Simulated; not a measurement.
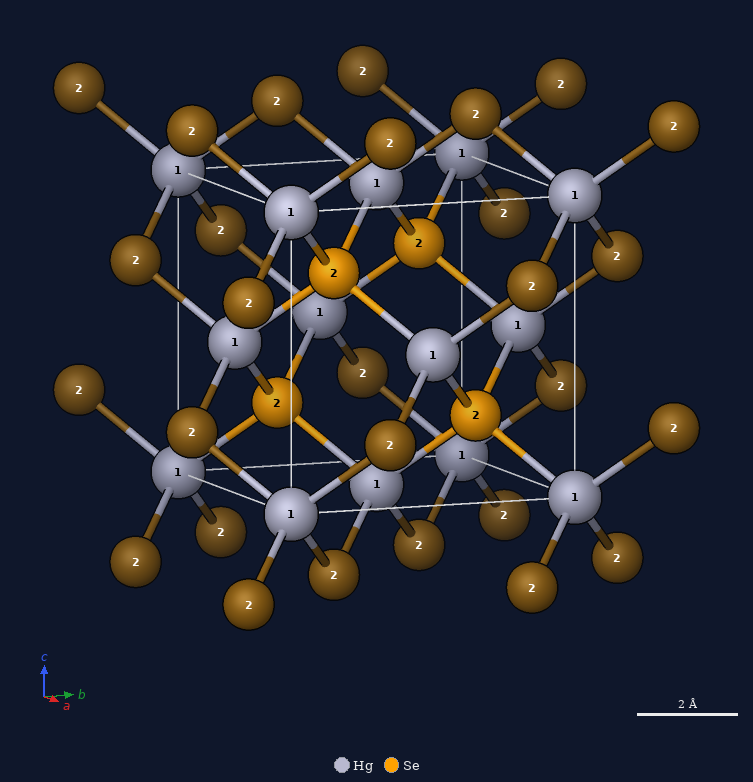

Figure 1. The structure (ball-and-stick view of the cell 4 times as large as that of the calculation, set on its symmetry axes, seen slightly off an axis; neighbours outside the cell are drawn fainter; atoms are numbered from 1 in the order of the input). Near neighbours in the crystal (not all of them lie inside the picture): Hg has 4 Se at 2.66 Å; Se has 4 Hg at 2.66 Å.

**Single-point calculation, with input and output: HgSe**

- system: HgSe (F-43m, 2 atoms in the cell)
- method: DFT PBE, scalar-relativistic, plane waves, PAW, no spin polarisation

The structure derives from an entry of the Crystallography Open Database. It belongs to a series of runs on one base structure; here: volume 29.066 Å³/atom. Figures and captions count atoms from 1; the log counts them from 0 in places.

The input
```yaml
crystal:
  lattice:
    - [0.0, 3.0746625643, 3.0746625643]
    - [3.0746625643, 0.0, 3.0746625643]
    - [3.0746625643, 3.0746625643, 0.0]
  atoms:
    - { symbol: Hg, position: [0.0, 0.0, 0.0] }
    - { symbol: Se, position: [0.75, 0.75, 0.75] }
basis:
  ecutwfc: 420
  ecutrho_ratio: 4
kpoints:
  mp_grid: { grid: [10, 10, 10] }
hamiltonian:
  xc: pbe
scf:
  occupations: { method: gaussian, width: 0.05 }
output:
  forces: true
  stress: true
  eigenvalues: true
```

Launched with:
```bash
dft run input.yaml --threads 8 --pin off --max-ram 15360MiB --backend cpu --events-out ev --progress --plain --runs-dir out
```

Output
```
Engine: dft, aarch64-unknown-linux-gnu
Pseudopotentials: kind: paw
Pseudopotential: Hg, paw, valence charge 20, recommended cutoff 420 eV (normal), Hg.paw
Pseudopotential: Se, paw, valence charge 16, recommended cutoff 420 eV (normal), Se.paw
Functional definition: PBE
  parameter kappa = 0.804
  parameter beta = 0.06672455060314922
  exchange = pbe_x(kappa = kappa, mu = beta*pi^2/3)
  correlation = pbe_c(beta = beta)
Crystal: 2 atoms, lattice volume = 58.133 Å³
Basis set: ecut = 420 eV, 1139 PW (Γ), exchange–correlation on 60×60×60 points (8 copies of the dense FFT grid, shifted against one another)
Bands: 22, of which v1, the nominal top of the filled ones, is band 18 counted from 1 (17 counted from 0)
Symmetry: 24 space group operations
Space group: F-43m (ITA 216), of the structure as read, at distance tolerance 3.9e-5 Å
k-points: 47 of 1000 (time reversal used)
Non-local potential: Hg, projectors of the file, l = 0: 3, l = 1: 2, l = 2: 2, l = 3: 1
Non-local potential: Se, projectors of the file, l = 0: 2, l = 1: 2, l = 2: 3, l = 3: 1
PAW form: soft (Blöchl's): semilocal exchange-correlation on the pseudo side does not see the compensation charge
PAW one-centre angular grid: Hg, 590 points (default); XC on 64 Gauss nodes
PAW one-centre angular grid: Se, 590 points (default); XC on 64 Gauss nodes
Initial density: superposition of atomic densities (neutral atoms: chi_scale 0, normalization atom), corrected by the library's trained network
Initial wavefunctions: pseudopotential atomic-orbital guess
Functional: x = pbe(κ = 0.804, μ = 0.2195149727645171), c = pbe(β = 0.06672455060314922)
SCF iter   1: F=—  HF=-19282.933953 eV  |F-HF|=—  |Δ(HF+E_count)|=         —  Δρ=1.33e-3  dr2=1.85e-3  ethr=1.77e-3  ⟨swp⟩=6.0  Hψ=4467  notcnv=0
preconditioner: auto → none  [insulator: Δε(μ)=0.446 eV  Ē_g=11.153 eV  σ=0.050 eV  W_gap=0.67  n_scr=14 (ndim 8)  ℏωp=20.7 eV  f_vac=0.205  D(μ)=0.06/eV (n_scr^D=0)  ε∞_Penn≈4.4]
SCF iter   2: F=—  HF=-19282.934625 eV  |F-HF|=—  |Δ(HF+E_count)|=   6.72e-4  Δρ=5.31e-4  dr2=1.82e-4  ethr=5.15e-6  ⟨swp⟩=2.0  Hψ=1872  notcnv=0
SCF iter   3: F=—  HF=-19282.934676 eV  |F-HF|=—  |Δ(HF+E_count)|=   5.15e-5  Δρ=2.50e-4  dr2=3.68e-5  ethr=5.06e-7  ⟨swp⟩=2.1  Hψ=1694  notcnv=0
SCF iter   4: F=—  HF=-19282.934718 eV  |F-HF|=—  |Δ(HF+E_count)|=   4.14e-5  Δρ=1.12e-4  dr2=9.25e-6  ethr=1.02e-7  ⟨swp⟩=2.0  Hψ=1396  notcnv=0
SCF iter   5: F=—  HF=-19282.934729 eV  |F-HF|=—  |Δ(HF+E_count)|=   1.17e-5  Δρ=2.65e-5  dr2=4.66e-7  ethr=2.57e-8  ⟨swp⟩=2.0  Hψ=1458  notcnv=0
SCF iter   6: F=-19282.934730 eV  HF=-19282.934730 eV  |F-HF|=5.09e-8  |Δ(HF+E_count)|=   9.37e-7  Δρ=7.73e-6  dr2=2.70e-8  ethr=2.78e-10  ⟨swp⟩=6.4  Hψ=4468  notcnv=0
SCF 1 converged in 6 iterations: F = -19282.934730 eV  dr2 = 2.70e-8
  greatest PAW one-centre occupation: 1.000 electrons in one spin orbital (limit 2), on the Hg atom at site 0 (counted from 0), in its partial waves of l = 0
SCF converged after 6 iterations
Free energy (F): -19282.934730 eV
Harris-Foulkes:  -19282.934730 eV  (|F-HF|=5.09e-8)
Internal energy: -19282.934651 eV  (E = F + TS)
E sigma→0 (E₀):  -19282.934691 eV
Entropy (-TS):   -0.000080 eV (-0.040 meV/atom)
Fermi energy:    8.337586 eV
--- Per-component energies (eV) ---
  E_band       = -885.341241
  E_kinetic    = 721.484893
  E_local      = -5856.779209  (includes V_loc(G=0)·N_el)
  E_nonlocal   = -522.439639
  E_hartree    = 2677.103114
  E_xc         = -324.138192
  E_vxc        = -359.828453  (∫ρ·V_xc dr)
  E_paw        = -11855.775799  (= ΣΔE_a)
  E_vpaw       = -221.985798  (= ΣTr[D̂ρ^β])
  E_aug_tail   = 0.000338  (compensation charges beyond the density's cutoff)
  E_ewald      = -4122.390157
  E_smearing   = -0.000080  (= −TS)
  E_closure    = -0.000000  (closes the sum)
  Σ components = -19282.934730   (vs F -19282.934730, Δ=0.00e0)
--- Forces (eV/Å), atoms counted from 1 ---
  atom   1  Hg    -0.00000000     0.00000000    -0.00000000
  atom   2  Se     0.00000000    -0.00000000     0.00000000
  max |Σ_I F_I| component: 5.55e-17 eV/Å
--- Stress (GPa, compression-positive) ---
        2.607253      -0.000000      -0.000000
       -0.000000       2.607253       0.000000
       -0.000000       0.000000       2.607253
  P = ⅓ Tr σ = 2.6073 GPa (26.073 kbar)
--- Band table (eV; the first three rows and the last of 47) ---
  k-point 0: bands = ["-106.0185", "-54.4879", "-54.4879", "-54.4879", "-39.0842", "-39.0842", "-39.0842", "-39.0812", "-39.0812", "-4.9104", "1.3496", "1.3496", "1.3496", "2.0387", "2.0387", "7.3500", "8.3220", "8.3220", "8.3220", "13.8631", "13.8632", "13.8632"]
  k-point 1: bands = ["-106.0185", "-54.4879", "-54.4879", "-54.4879", "-39.0842", "-39.0842", "-39.0842", "-39.0812", "-39.0812", "-4.8702", "1.3678", "1.3683", "1.3683", "2.0371", "2.0371", "6.7290", "8.2245", "8.2245", "8.7732", "13.5907", "14.0008", "14.0008"]
  k-point 2: bands = ["-106.0185", "-54.4880", "-54.4879", "-54.4879", "-39.0842", "-39.0842", "-39.0842", "-39.0812", "-39.0812", "-4.7630", "1.4149", "1.4149", "1.4451", "2.0376", "2.0376", "5.6951", "7.9832", "7.9832", "9.2539", "13.4915", "14.3031", "14.3031"]
  k-point 46: bands = ["-106.0185", "-54.4882", "-54.4881", "-54.4880", "-39.0843", "-39.0842", "-39.0841", "-39.0812", "-39.0812", "-4.3197", "1.6201", "1.7256", "1.9207", "2.0409", "2.5811", "3.2388", "5.7962", "6.0445", "11.7619", "13.0198", "14.9359", "15.9128"]
```

Summary

```csv
quantity,value
outcome,converged
space group (tolerance 0.01 Å),F-43m (216)
electrons treated,36
free energy,−19282.9347 eV
Fermi energy,8.338 eV
gap on the k-point mesh,none (metallic)
pressure,2.61 GPa
largest force (length of the vector),under 0.001 eV/Å
hardware,"8 threads of Arm Neoverse V2, 24 GiB of memory available, shared host"
wall time,0.76 s (CPU time 4.6 s)
peak memory,0.42 GiB
```

Spin–orbit coupling is left out, which matters for Hg.
